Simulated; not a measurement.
# BGeH₂ (doublet): PBE, r2SCAN, PBE0, B3LYP, wB97M-V, B2PLYP, RPA-PBE over vertical spin and charge gaps, cc-pVDZ, part 2 of 3

Gaussian basis; cc-pVDZ, all electrons in the functionals, frozen cores in the correlation of double hybrids and RPA.

**12. PBE0, charge 1, singlet**

The input, in.yaml:

```yaml
crystal:
  periodic: [false, false, false]
  atoms:
    - {symbol: Ge, position_ang: [0.000000, 0.000000, -0.220401]}
    - {symbol: B, position_ang: [0.000000, 0.000000, 1.664781]}
    - {symbol: H, position_ang: [0.000000, 1.313392, -0.986177]}
    - {symbol: H, position_ang: [0.000000, -1.313392, -0.986177]}
basis:
  gaussian: {orbitals: cc-pVDZ}
total_charge: 1
magnetization: {spin_polarized: true, initial_magnetization: 0}
hamiltonian: {xc: {name: PBE0}}
output: {forces: true, orbitals: {seedname: orbitals}}
```

Run with:

```bash
$ dft run in.yaml --threads 1 --pin off --events-out ev --progress --plain --max-ram 4096MiB --backend cpu
```

Output:

```text
Functional definition: PBE0
  name "PBE0"
  cite "Adamo & Barone, J. Chem. Phys. 110, 6158 (1999) doi:10.1063/1.478522"
  cite "Perdew, Burke & Ernzerhof, Phys. Rev. Lett. 77, 3865 (1996) doi:10.1103/PhysRevLett.77.3865"
  parent pbe
  parameter a = 0.25
  parameter kappa = 0.804
  parameter beta = 0.06672455060314922
  exchange = (1 - a)*pbe_x(kappa = kappa, mu = beta*pi^2/3) + a*exact_x
  correlation = pbe_c(beta = beta)
546 factors; integrals over basis functions are off by at most 1.0e-3 eV
mean field evaluation 1: about -57201.0602 eV, gradient 1.2e1 eV
mean field evaluation 2: about -57196.9774 eV, gradient 2.5e1 eV
mean field evaluation 4: about -57202.7161 eV, gradient 1.4e0 eV
mean field evaluation 8: about -57202.7612 eV, gradient 4.0e-2 eV
mean field evaluation 16: about -57203.4285 eV, gradient 1.7e-1 eV
mean field evaluation 32: about -57204.5826 eV, gradient 3.8e-1 eV
mean field evaluation 64: about -57204.5855 eV, gradient 1.8e-4 eV
mean field evaluation 96: about -57204.4233 eV, gradient 1.1e-1 eV
mean field -57204.58554356 eV, -2102.2297440650 hartree, gradient 7.2e-7 eV, S^2 1.006026; 7 other end points of the search recorded, 0 dependent functions left out
the calculation of the forces begins
reference -57204.58556739 eV, -2102.2297449410 hartree; 19, 19 occupied and 32, 32 virtual orbitals, 546 factors
Total energy: -57204.58556739 eV, -2102.2297449410 hartree
Atom 0 at     0.000000     0.000000    -0.220401 Å, force    -0.000000     0.000000    -2.237702 eV/Å
Atom 1 at     0.000000     0.000000     1.664781 Å, force    -0.000000     0.000000     2.044651 eV/Å
Atom 2 at     0.000000     1.313392    -0.986177 Å, force     0.000000     0.167660     0.096525 eV/Å
Atom 3 at     0.000000    -1.313392    -0.986177 Å, force     0.000000    -0.167660     0.096525 eV/Å
Dipole moment:    -0.000000    -0.000000     0.318923 e Å
```

It took 10 s on 1 thread of AMD EPYC 7R13, shared host.

From the report: ⟨S²⟩ of the determinant 1.006 (pure singlet: 0.00). The determinant is far from a pure spin state, so its energy mixes those of several spin states (harmless only where they are near-degenerate, as at dissociation).

From charge 0, doublet: +8.185 eV.

The fields below are evaluated on a grid from the run's orbitals.

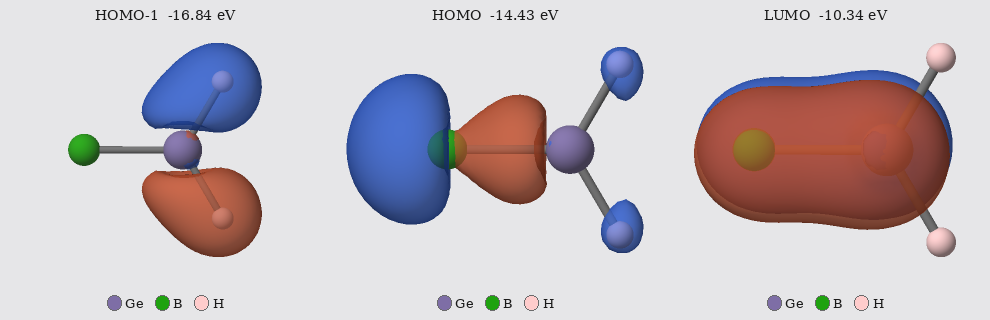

PBE0/cc-pVDZ orbitals (alpha spin) near the gap, drawn at the value that encloses 70 % of each; the two colours are the two signs.

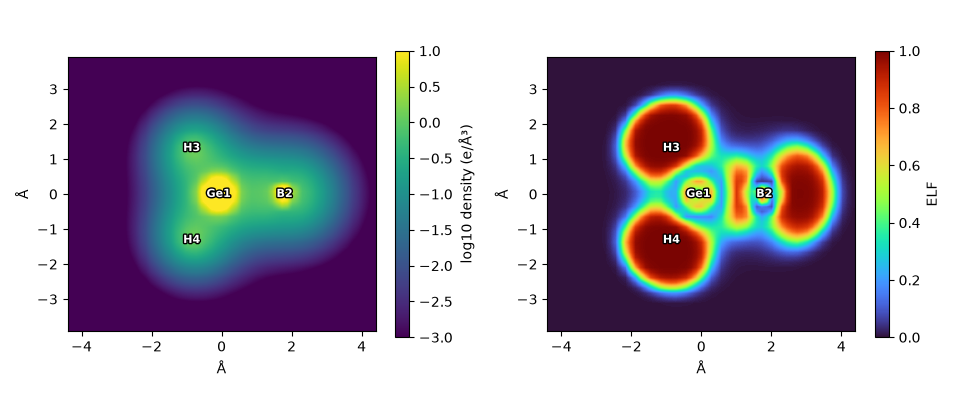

Density (left) and ELF (right) in a plane through or near 4 of the atoms.

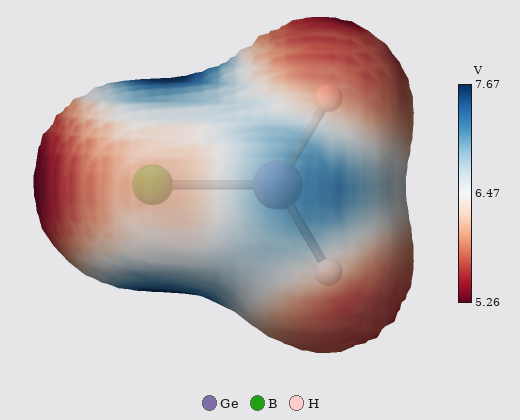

Electrostatic potential on the surface of density 0.002 e/bohr³; red is low, blue high. It runs from 5.26 to 7.67 V.

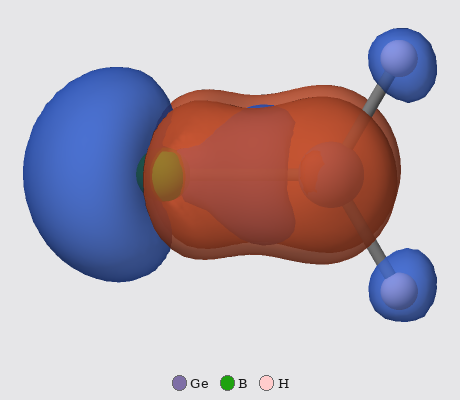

Spin density at ±0.03 e/Å³ (alpha excess blue, beta excess red).

**13. PBE0, charge 1, triplet**

Edit in.yaml of step 12 so:

```diff
@@ -10,4 +10,4 @@
 total_charge: 1
-magnetization: {spin_polarized: true, initial_magnetization: 0}
+magnetization: {spin_polarized: true, initial_magnetization: 2}
 hamiltonian: {xc: {name: PBE0}}
-output: {forces: true, orbitals: {seedname: orbitals}}
+output: {orbitals: {seedname: orbitals}}
```

Same command.

Output, shortened:

```text
Functional definition: PBE0
  name "PBE0"
  cite "Adamo & Barone, J. Chem. Phys. 110, 6158 (1999) doi:10.1063/1.478522"
  cite "Perdew, Burke & Ernzerhof, Phys. Rev. Lett. 77, 3865 (1996) doi:10.1103/PhysRevLett.77.3865"
  parent pbe
[...]
546 factors; integrals over basis functions are off by at most 1.0e-3 eV
[...]
mean field -57204.92353719 eV, -2102.2421651018 hartree, gradient 4.1e-5 eV, S^2 2.002497; 1 other end points of the search recorded, 0 dependent functions left out
reference -57204.92356230 eV, -2102.2421660246 hartree; 20, 18 occupied and 31, 33 virtual orbitals, 546 factors
Total energy: -57204.92356230 eV, -2102.2421660246 hartree
```

It took 1.6 s on 1 thread of AMD EPYC 7R13, shared host.

From the report: ⟨S²⟩ of the determinant 2.002 (pure triplet: 2.00).

From charge 0, doublet: +7.847 eV.

**14. B3LYP, charge 0, doublet**

Edit in.yaml of step 13 so:

```diff
@@ -9,5 +9,3 @@
   gaussian: {orbitals: cc-pVDZ}
-total_charge: 1
-magnetization: {spin_polarized: true, initial_magnetization: 2}
-hamiltonian: {xc: {name: PBE0}}
-output: {orbitals: {seedname: orbitals}}
+magnetization: {spin_polarized: true, initial_magnetization: 1}
+hamiltonian: {xc: {name: B3LYP}}
```

Same command.

Output, shortened:

```text
Functional definition: B3LYP
  name "B3LYP"
  cite "Stephens, Devlin, Chabalowski & Frisch, J. Phys. Chem. 98, 11623 (1994) doi:10.1021/j100096a001"
  cite "Becke, Phys. Rev. A 38, 3098 (1988) doi:10.1103/PhysRevA.38.3098"
  cite "Lee, Yang & Parr, Phys. Rev. B 37, 785 (1988) doi:10.1103/PhysRevB.37.785"
  cite "Vosko, Wilk & Nusair, Can. J. Phys. 58, 1200 (1980) doi:10.1139/p80-159"
[...]
546 factors; integrals over basis functions are off by at most 1.0e-3 eV
[...]
mean field -57222.32620715 eV, -2102.8817014269 hartree, gradient 4.1e-6 eV, S^2 0.778126; 8 other end points of the search recorded, 0 dependent functions left out
reference -57222.32641268 eV, -2102.8817089801 hartree; 20, 19 occupied and 31, 32 virtual orbitals, 546 factors
Total energy: -57222.32641268 eV, -2102.8817089801 hartree
```

Run time: 7.5 s. Hardware: 1 thread of AMD EPYC 7R13, shared host.

From the report: ⟨S²⟩ of the determinant 0.778 (pure doublet: 0.75).

**15. B3LYP, charge 0, quartet**

Edit in.yaml of step 14 so:

```diff
@@ -9,3 +9,3 @@
   gaussian: {orbitals: cc-pVDZ}
-magnetization: {spin_polarized: true, initial_magnetization: 1}
+magnetization: {spin_polarized: true, initial_magnetization: 3}
 hamiltonian: {xc: {name: B3LYP}}
```

The command is unchanged.

Output, shortened:

```text
Functional definition: B3LYP
  name "B3LYP"
  cite "Stephens, Devlin, Chabalowski & Frisch, J. Phys. Chem. 98, 11623 (1994) doi:10.1021/j100096a001"
  cite "Becke, Phys. Rev. A 38, 3098 (1988) doi:10.1103/PhysRevA.38.3098"
  cite "Lee, Yang & Parr, Phys. Rev. B 37, 785 (1988) doi:10.1103/PhysRevB.37.785"
  cite "Vosko, Wilk & Nusair, Can. J. Phys. 58, 1200 (1980) doi:10.1139/p80-159"
[...]
546 factors; integrals over basis functions are off by at most 1.0e-3 eV
[...]
mean field -57221.80418928 eV, -2102.8625176240 hartree, gradient 4.5e-5 eV, S^2 3.751478; 0 other end points of the search recorded, 0 dependent functions left out
reference -57221.80439072 eV, -2102.8625250268 hartree; 21, 18 occupied and 30, 33 virtual orbitals, 546 factors
Total energy: -57221.80439072 eV, -2102.8625250268 hartree
```

It took 1.5 s on 1 thread of AMD EPYC 7R13, shared host.

From the report: ⟨S²⟩ of the determinant 3.751 (pure quartet: 3.75).

From charge 0, doublet: +0.522 eV.

**16. B3LYP, charge 1, singlet**

Edit in.yaml of step 15 so:

```diff
@@ -9,3 +9,4 @@
   gaussian: {orbitals: cc-pVDZ}
-magnetization: {spin_polarized: true, initial_magnetization: 3}
+total_charge: 1
+magnetization: {spin_polarized: true, initial_magnetization: 0}
 hamiltonian: {xc: {name: B3LYP}}
```

Launched as before.

Output, shortened:

```text
Functional definition: B3LYP
  name "B3LYP"
  cite "Stephens, Devlin, Chabalowski & Frisch, J. Phys. Chem. 98, 11623 (1994) doi:10.1021/j100096a001"
  cite "Becke, Phys. Rev. A 38, 3098 (1988) doi:10.1103/PhysRevA.38.3098"
  cite "Lee, Yang & Parr, Phys. Rev. B 37, 785 (1988) doi:10.1103/PhysRevB.37.785"
  cite "Vosko, Wilk & Nusair, Can. J. Phys. 58, 1200 (1980) doi:10.1139/p80-159"
[...]
546 factors; integrals over basis functions are off by at most 1.0e-3 eV
[...]
mean field -57214.10729076 eV, -2102.5796618207 hartree, gradient 4.9e-6 eV, S^2 1.004647; 5 other end points of the search recorded, 0 dependent functions left out
reference -57214.10749360 eV, -2102.5796692748 hartree; 19, 19 occupied and 32, 32 virtual orbitals, 546 factors
Total energy: -57214.10749360 eV, -2102.5796692748 hartree
```

Wall time 6.5 s (1 thread of AMD EPYC 7R13, shared host).

From the report: ⟨S²⟩ of the determinant 1.005 (pure singlet: 0.00). The determinant is far from a pure spin state, so its energy mixes those of several spin states (harmless only where they are near-degenerate, as at dissociation).

From charge 0, doublet: +8.219 eV.

**17. B3LYP, charge 1, triplet**

Edit in.yaml of step 16 so:

```diff
@@ -10,3 +10,3 @@
 total_charge: 1
-magnetization: {spin_polarized: true, initial_magnetization: 0}
+magnetization: {spin_polarized: true, initial_magnetization: 2}
 hamiltonian: {xc: {name: B3LYP}}
```

Launched as before.

Output, shortened:

```text
Functional definition: B3LYP
  name "B3LYP"
  cite "Stephens, Devlin, Chabalowski & Frisch, J. Phys. Chem. 98, 11623 (1994) doi:10.1021/j100096a001"
  cite "Becke, Phys. Rev. A 38, 3098 (1988) doi:10.1103/PhysRevA.38.3098"
  cite "Lee, Yang & Parr, Phys. Rev. B 37, 785 (1988) doi:10.1103/PhysRevB.37.785"
  cite "Vosko, Wilk & Nusair, Can. J. Phys. 58, 1200 (1980) doi:10.1139/p80-159"
[...]
546 factors; integrals over basis functions are off by at most 1.0e-3 eV
[...]
mean field -57214.38456156 eV, -2102.5898513346 hartree, gradient 2.5e-5 eV, S^2 2.001743; 1 other end points of the search recorded, 0 dependent functions left out
reference -57214.38476602 eV, -2102.5898588485 hartree; 20, 18 occupied and 31, 33 virtual orbitals, 546 factors
Total energy: -57214.38476602 eV, -2102.5898588485 hartree
```

Wall time 1.6 s (1 thread of AMD EPYC 7R13, shared host).

From the report: ⟨S²⟩ of the determinant 2.002 (pure triplet: 2.00).

From charge 0, doublet: +7.942 eV.

**18. wB97M-V, charge 0, doublet**

Edit in.yaml of step 17 so:

```diff
@@ -9,4 +9,4 @@
   gaussian: {orbitals: cc-pVDZ}
-total_charge: 1
-magnetization: {spin_polarized: true, initial_magnetization: 2}
-hamiltonian: {xc: {name: B3LYP}}
+magnetization: {spin_polarized: true, initial_magnetization: 1}
+hamiltonian: {xc: {name: wB97M-V}}
+output: {forces: true, orbitals: {seedname: orbitals}}
```

Launched as before.

Output:

```text
Functional definition: wB97M-V
  name "wB97M-V"
  cite "Mardirossian & Head-Gordon, J. Chem. Phys. 144, 214110 (2016) doi:10.1063/1.4952647"
  cite "Becke, J. Chem. Phys. 107, 8554 (1997) doi:10.1063/1.475007"
  cite "Vydrov & Van Voorhis, J. Chem. Phys. 133, 244103 (2010) doi:10.1063/1.3521275"
  # Of w^i u^j: cxij and so on, Table III.
  parameter omega = 0.3/bohr
  parameter cx = 0.15
  parameter cx01 = 1.007
  parameter cx10 = 0.259
  parameter css00 = 0.443
  parameter css04 = -1.437
  parameter css10 = -4.535
  parameter css20 = -3.390
  parameter css43 = 4.278
  parameter cos00 = 1.000
  parameter cos10 = 1.358
  parameter cos20 = 2.924
  parameter cos21 = -8.812
  parameter cos60 = -1.390
  parameter cos61 = 9.142
  parameter b = 6.0
  parameter c = 0.01
  gx(w, u) = 1 - cx + cx01*u + cx10*w
  gss(w, u) = css00 + css04*u^4 + css10*w + css20*w^2 + css43*w^4*u^3
  gos(w, u) = cos00 + cos10*w + (cos20 + cos21*u)*w^2 + (cos60 + cos61*u)*w^6
  exchange = spin_sum(e_x_unif_sr(omega)*gx(b97_w, b97_u_x)) + cx*exact_x_sr(omega) + exact_x_lr(omega)
  correlation = spin_sum(e_c_pw_mod_same_spin*gss(b97_w, b97_u_same))
      + integral(e_c_pw_mod_opposite_spin*gos(b97_w_opposite, b97_u_opposite)) + vv10(b, c)
546 factors; integrals over basis functions are off by at most 1.0e-3 eV
168 factors; integrals over basis functions are off by at most 8.0e-6 eV
mean field evaluation 1: about -57216.7234 eV, gradient 5.5e0 eV
mean field evaluation 2: about -57216.9764 eV, gradient 2.3e0 eV
mean field evaluation 4: about -57217.0310 eV, gradient 2.2e-1 eV
mean field evaluation 8: about -57217.0446 eV, gradient 2.8e-2 eV
mean field evaluation 16: about -57217.0447 eV, gradient 7.3e-5 eV
mean field evaluation 32: about -57217.1386 eV, gradient 1.5e-2 eV
mean field -57217.13864724 eV, -2102.6910621165 hartree, gradient 7.8e-6 eV, S^2 0.797920; 5 other end points of the search recorded, 0 dependent functions left out
the calculation of the forces begins
reference -57217.13868052 eV, -2102.6910633396 hartree; 20, 19 occupied and 31, 32 virtual orbitals, 546 factors
Total energy: -57217.13868052 eV, -2102.6910633396 hartree
Atom 0 at     0.000000     0.000000    -0.220401 Å, force     0.000000     0.000000    -0.059861 eV/Å
Atom 1 at     0.000000     0.000000     1.664781 Å, force     0.000000    -0.000000     0.014122 eV/Å
Atom 2 at     0.000000     1.313392    -0.986177 Å, force     0.000000    -0.017222     0.022869 eV/Å
Atom 3 at     0.000000    -1.313392    -0.986177 Å, force    -0.000000     0.017222     0.022869 eV/Å
Dipole moment:    -0.000000     0.000000    -0.105701 e Å
```

Run time: 21 s. Hardware: 1 thread of AMD EPYC 7R13, shared host; peak memory 0.25 GiB.

From the report: ⟨S²⟩ of the determinant 0.798 (pure doublet: 0.75).

**19. wB97M-V, charge 0, quartet**

Edit in.yaml of step 18 so:

```diff
@@ -9,3 +9,3 @@
   gaussian: {orbitals: cc-pVDZ}
-magnetization: {spin_polarized: true, initial_magnetization: 1}
+magnetization: {spin_polarized: true, initial_magnetization: 3}
 hamiltonian: {xc: {name: wB97M-V}}
```

Same command.

Output:

```text
Functional definition: wB97M-V
  name "wB97M-V"
  cite "Mardirossian & Head-Gordon, J. Chem. Phys. 144, 214110 (2016) doi:10.1063/1.4952647"
  cite "Becke, J. Chem. Phys. 107, 8554 (1997) doi:10.1063/1.475007"
  cite "Vydrov & Van Voorhis, J. Chem. Phys. 133, 244103 (2010) doi:10.1063/1.3521275"
  # Of w^i u^j: cxij and so on, Table III.
  parameter omega = 0.3/bohr
  parameter cx = 0.15
  parameter cx01 = 1.007
  parameter cx10 = 0.259
  parameter css00 = 0.443
  parameter css04 = -1.437
  parameter css10 = -4.535
  parameter css20 = -3.390
  parameter css43 = 4.278
  parameter cos00 = 1.000
  parameter cos10 = 1.358
  parameter cos20 = 2.924
  parameter cos21 = -8.812
  parameter cos60 = -1.390
  parameter cos61 = 9.142
  parameter b = 6.0
  parameter c = 0.01
  gx(w, u) = 1 - cx + cx01*u + cx10*w
  gss(w, u) = css00 + css04*u^4 + css10*w + css20*w^2 + css43*w^4*u^3
  gos(w, u) = cos00 + cos10*w + (cos20 + cos21*u)*w^2 + (cos60 + cos61*u)*w^6
  exchange = spin_sum(e_x_unif_sr(omega)*gx(b97_w, b97_u_x)) + cx*exact_x_sr(omega) + exact_x_lr(omega)
  correlation = spin_sum(e_c_pw_mod_same_spin*gss(b97_w, b97_u_same))
      + integral(e_c_pw_mod_opposite_spin*gos(b97_w_opposite, b97_u_opposite)) + vv10(b, c)
546 factors; integrals over basis functions are off by at most 1.0e-3 eV
168 factors; integrals over basis functions are off by at most 8.0e-6 eV
mean field evaluation 1: about -57215.9891 eV, gradient 6.6e0 eV
mean field evaluation 2: about -57216.4647 eV, gradient 3.2e0 eV
mean field evaluation 4: about -57216.6420 eV, gradient 5.0e-1 eV
mean field evaluation 8: about -57216.6703 eV, gradient 3.9e-2 eV
mean field evaluation 16: about -57216.6703 eV, gradient 7.9e-5 eV
mean field -57216.67033179 eV, -2102.6738518413 hartree, gradient 8.0e-5 eV, S^2 3.751250; 1 other end points of the search recorded, 0 dependent functions left out
the calculation of the forces begins
reference -57216.67036410 eV, -2102.6738530286 hartree; 21, 18 occupied and 30, 33 virtual orbitals, 546 factors
Total energy: -57216.67036410 eV, -2102.6738530286 hartree
Atom 0 at     0.000000     0.000000    -0.220401 Å, force    -0.000000     0.000000    -0.290403 eV/Å
Atom 1 at     0.000000     0.000000     1.664781 Å, force     0.000000    -0.000000     1.220405 eV/Å
Atom 2 at     0.000000     1.313392    -0.986177 Å, force    -0.000000     0.050524    -0.465001 eV/Å
Atom 3 at     0.000000    -1.313392    -0.986177 Å, force    -0.000000    -0.050524    -0.465001 eV/Å
Dipole moment:    -0.000000    -0.000000    -0.374171 e Å
```

Run time: 7 s. Hardware: 1 thread of AMD EPYC 7R13, shared host.

From the report: ⟨S²⟩ of the determinant 3.751 (pure quartet: 3.75).

From charge 0, doublet: +0.468 eV.

**20. wB97M-V, charge 1, singlet**

Edit in.yaml of step 19 so:

```diff
@@ -9,3 +9,4 @@
   gaussian: {orbitals: cc-pVDZ}
-magnetization: {spin_polarized: true, initial_magnetization: 3}
+total_charge: 1
+magnetization: {spin_polarized: true, initial_magnetization: 0}
 hamiltonian: {xc: {name: wB97M-V}}
```

The command is unchanged.

Output:

```text
Functional definition: wB97M-V
  name "wB97M-V"
  cite "Mardirossian & Head-Gordon, J. Chem. Phys. 144, 214110 (2016) doi:10.1063/1.4952647"
  cite "Becke, J. Chem. Phys. 107, 8554 (1997) doi:10.1063/1.475007"
  cite "Vydrov & Van Voorhis, J. Chem. Phys. 133, 244103 (2010) doi:10.1063/1.3521275"
  # Of w^i u^j: cxij and so on, Table III.
  parameter omega = 0.3/bohr
  parameter cx = 0.15
  parameter cx01 = 1.007
  parameter cx10 = 0.259
  parameter css00 = 0.443
  parameter css04 = -1.437
  parameter css10 = -4.535
  parameter css20 = -3.390
  parameter css43 = 4.278
  parameter cos00 = 1.000
  parameter cos10 = 1.358
  parameter cos20 = 2.924
  parameter cos21 = -8.812
  parameter cos60 = -1.390
  parameter cos61 = 9.142
  parameter b = 6.0
  parameter c = 0.01
  gx(w, u) = 1 - cx + cx01*u + cx10*w
  gss(w, u) = css00 + css04*u^4 + css10*w + css20*w^2 + css43*w^4*u^3
  gos(w, u) = cos00 + cos10*w + (cos20 + cos21*u)*w^2 + (cos60 + cos61*u)*w^6
  exchange = spin_sum(e_x_unif_sr(omega)*gx(b97_w, b97_u_x)) + cx*exact_x_sr(omega) + exact_x_lr(omega)
  correlation = spin_sum(e_c_pw_mod_same_spin*gss(b97_w, b97_u_same))
      + integral(e_c_pw_mod_opposite_spin*gos(b97_w_opposite, b97_u_opposite)) + vv10(b, c)
546 factors; integrals over basis functions are off by at most 1.0e-3 eV
168 factors; integrals over basis functions are off by at most 8.0e-6 eV
mean field evaluation 1: about -57207.8837 eV, gradient 5.3e0 eV
mean field evaluation 2: about -57208.0993 eV, gradient 1.1e0 eV
mean field evaluation 4: about -57208.1210 eV, gradient 4.1e-1 eV
mean field evaluation 8: about -57208.1231 eV, gradient 5.9e-3 eV
mean field evaluation 16: about -57208.1231 eV, gradient 5.8e-6 eV
mean field evaluation 32: about -57208.9425 eV, gradient 1.1e-1 eV
mean field evaluation 64: about -57208.9409 eV, gradient 6.6e-2 eV
mean field evaluation 96: about -57208.1250 eV, gradient 3.7e-3 eV
mean field -57208.94441175 eV, -2102.3899295164 hartree, gradient 1.2e-5 eV, S^2 1.003057; 8 other end points of the search recorded, 0 dependent functions left out
the calculation of the forces begins
reference -57208.94444637 eV, -2102.3899307889 hartree; 19, 19 occupied and 32, 32 virtual orbitals, 546 factors
Total energy: -57208.94444637 eV, -2102.3899307889 hartree
Atom 0 at     0.000000     0.000000    -0.220401 Å, force    -0.000000     0.000000    -2.455158 eV/Å
Atom 1 at     0.000000     0.000000     1.664781 Å, force     0.000000    -0.000000     2.102164 eV/Å
Atom 2 at     0.000000     1.313392    -0.986177 Å, force     0.000000     0.067950     0.176497 eV/Å
Atom 3 at     0.000000    -1.313392    -0.986177 Å, force    -0.000000    -0.067950     0.176497 eV/Å
Dipole moment:    -0.000000     0.000000     0.368662 e Å
```

Wall time 35 s (1 thread of AMD EPYC 7R13, shared host); peak memory 0.25 GiB.

From the report: ⟨S²⟩ of the determinant 1.003 (pure singlet: 0.00). The determinant is far from a pure spin state, so its energy mixes those of several spin states (harmless only where they are near-degenerate, as at dissociation).

From charge 0, doublet: +8.194 eV.

**21. wB97M-V, charge 1, triplet**

Edit in.yaml of step 20 so:

```diff
@@ -10,4 +10,4 @@
 total_charge: 1
-magnetization: {spin_polarized: true, initial_magnetization: 0}
+magnetization: {spin_polarized: true, initial_magnetization: 2}
 hamiltonian: {xc: {name: wB97M-V}}
-output: {forces: true, orbitals: {seedname: orbitals}}
+output: {orbitals: {seedname: orbitals}}
```

Launched as before.

Output, shortened:

```text
Functional definition: wB97M-V
  name "wB97M-V"
  cite "Mardirossian & Head-Gordon, J. Chem. Phys. 144, 214110 (2016) doi:10.1063/1.4952647"
  cite "Becke, J. Chem. Phys. 107, 8554 (1997) doi:10.1063/1.475007"
  cite "Vydrov & Van Voorhis, J. Chem. Phys. 133, 244103 (2010) doi:10.1063/1.3521275"
  # Of w^i u^j: cxij and so on, Table III.
[...]
  gx(w, u) = 1 - cx + cx01*u + cx10*w
[...]
546 factors; integrals over basis functions are off by at most 1.0e-3 eV
168 factors; integrals over basis functions are off by at most 8.0e-6 eV
[...]
mean field -57209.31552565 eV, -2102.4035677010 hartree, gradient 3.4e-5 eV, S^2 2.001592; 1 other end points of the search recorded, 0 dependent functions left out
reference -57209.31555997 eV, -2102.4035689620 hartree; 20, 18 occupied and 31, 33 virtual orbitals, 546 factors
Total energy: -57209.31555997 eV, -2102.4035689620 hartree
```

Run time: 6 s. Hardware: 1 thread of AMD EPYC 7R13, shared host.

From the report: ⟨S²⟩ of the determinant 2.002 (pure triplet: 2.00).

From charge 0, doublet: +7.823 eV.

**22. B2PLYP, charge 0, doublet**

Edit in.yaml of step 21 so:

```diff
@@ -9,5 +9,4 @@
   gaussian: {orbitals: cc-pVDZ}
-total_charge: 1
-magnetization: {spin_polarized: true, initial_magnetization: 2}
-hamiltonian: {xc: {name: wB97M-V}}
-output: {orbitals: {seedname: orbitals}}
+magnetization: {spin_polarized: true, initial_magnetization: 1}
+hamiltonian: {xc: {name: B2PLYP}}
+correlation: {electrons: outside_noble_gas}
```

Launched as before.

Output, shortened:

```text
Functional definition: B2PLYP
  name "B2PLYP"
  cite "Grimme, J. Chem. Phys. 124, 034108 (2006) doi:10.1063/1.2148954"
  cite "Becke, Phys. Rev. A 38, 3098 (1988) doi:10.1103/PhysRevA.38.3098"
  cite "Lee, Yang & Parr, Phys. Rev. B 37, 785 (1988) doi:10.1103/PhysRevB.37.785"
[...]
546 factors; integrals over basis functions are off by at most 1.0e-3 eV
[...]
mean field -57207.22286445 eV, -2102.3266638203 hartree, gradient 1.4e-6 eV, S^2 0.881245; 8 other end points of the search recorded, 0 dependent functions left out
15 core orbitals not correlated: weight in the atoms' cores, before any rotation towards them, 0.999 or more for the frozen orbitals, at most 0.001 for the correlated occupied ones
reference -57207.22299580 eV, -2102.3266686471 hartree; 5, 4 occupied and 31, 32 virtual orbitals, 546 factors
second order -4.92575921 eV of doubles, -0.00000000 eV of singles
Total energy: -57208.55295079 eV, -2102.3755435914 hartree
```

It took 8.5 s on 1 thread of AMD EPYC 7R13, shared host.

From the report: ⟨S²⟩ of the determinant 0.881 (pure doublet: 0.75).

[end of part 2 of 3]
